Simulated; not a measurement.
# The band structure of NbPS

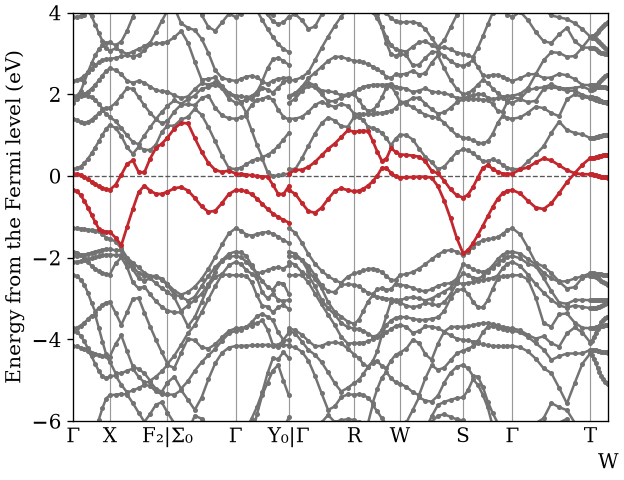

NbPS, orthorhombic, space group Immm (No. 71), a = 3.438 Å, b = 4.725 Å and c = 11.880 Å. The plot shows bands calculated with the LDA functional (a plane-wave cutoff of 420 eV and 8 × 8 × 8 k-points). Dots are the computed points. Zero is the Fermi level.

There is no gap: two bands pass through the Fermi level on the path. The lowest of them runs from −1.90 eV at S to 0.20 eV between W and R (about 30 % of the way from W). Another, higher up, runs from −0.53 eV at S to 1.30 eV between Σ₀ and Γ (about 20 % of the way from Σ₀).

Run time: 10 s on 4 threads of Arm Neoverse V2, shared host (SCF and bands, LDA, NbPS, 6 atoms, k-mesh 8×8×8, cutoff 420 eV).
